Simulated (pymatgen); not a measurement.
# Reading strain from powder lines: ZnC₂H₆

ZnC₂H₆ (space group P2₁/c, No. 14); a = 4.385 Å, b = 7.073 Å, c = 8.319 Å and β = 121.7° (computed by DFT). Kinematic patterns for Cu Kα radiation (1.5418 Å), computed for this cell and for copies with all axes scaled by −2.0 % and +0.5 %.

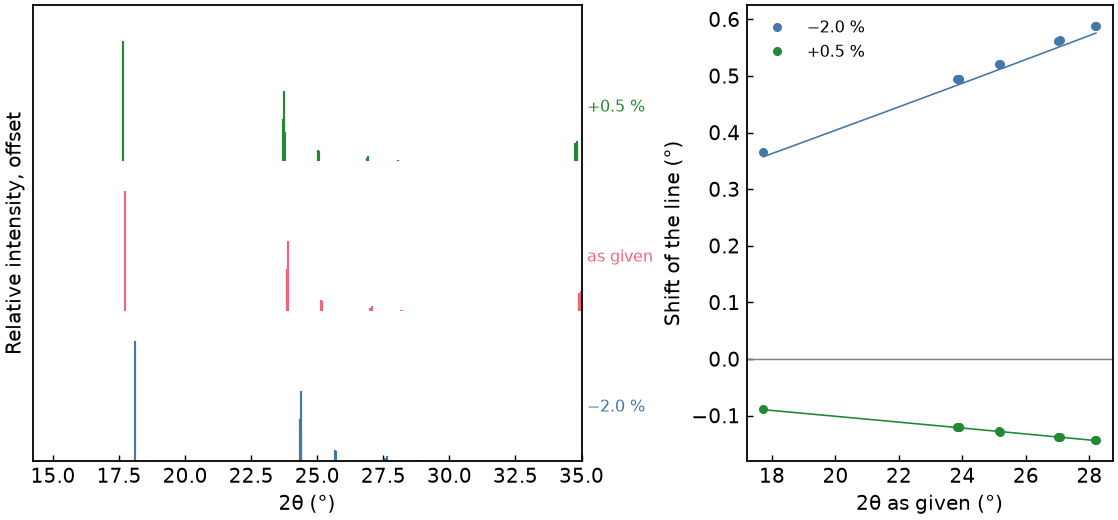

When every axis shrinks by 2.0 %, (011) at 17.72° moves by 0.37° and (021) at 28.21° by 0.59°. Differentiating Bragg's law gives Δ(2θ) = −2 tan θ · Δd/d (the curves on the right), so the same strain shifts lines at high angles most. That's why lattice constants are best taken from them. Whether ZnC₂H₆ takes this structure at room conditions isn't tested here.

Wall times of the underlying runs (pymatgen, X-ray powder pattern, ZnH6C2): 3 runs, 2.5 to 2.8 s each, on 1 thread of Arm Neoverse N1, shared host.
